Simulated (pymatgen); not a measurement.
# How thermal motion changes the powder pattern of CaTiO₃

Perovskite (CaTiO₃) in the orthorhombic space group Pnma; a = 5.440 Å, b = 7.639 Å and c = 5.380 Å. The lines were computed for X-rays of 1.2398 Å by kinematic theory, once with the atoms at rest and then with B factors that average 0.48 Å², 0.96 Å² and 1.92 Å². Each pattern is scaled to its strongest line; the right panel compares each line with its height for atoms at rest, relative to the line at the lowest angle.

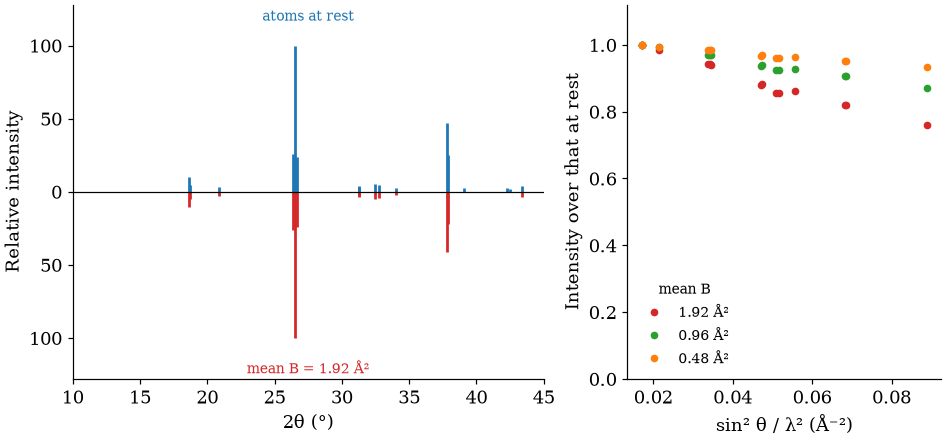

Thermal motion leaves every line where it is and weakens it by exp(−2B sin² θ/λ²), the more the higher the angle. (311) at 43.40°, the line at the highest angle that all runs share, keeps 76 % of its intensity when B averages 1.92 Å², measured against (101) at 18.65°. The formula with that mean B gives 76 %.

Measured cost of the runs behind these results (pymatgen, X-ray powder pattern, CaTiO3): 4 runs, 1.5 to 1.6 s each, on 1 thread of Arm Neoverse V1, shared host.
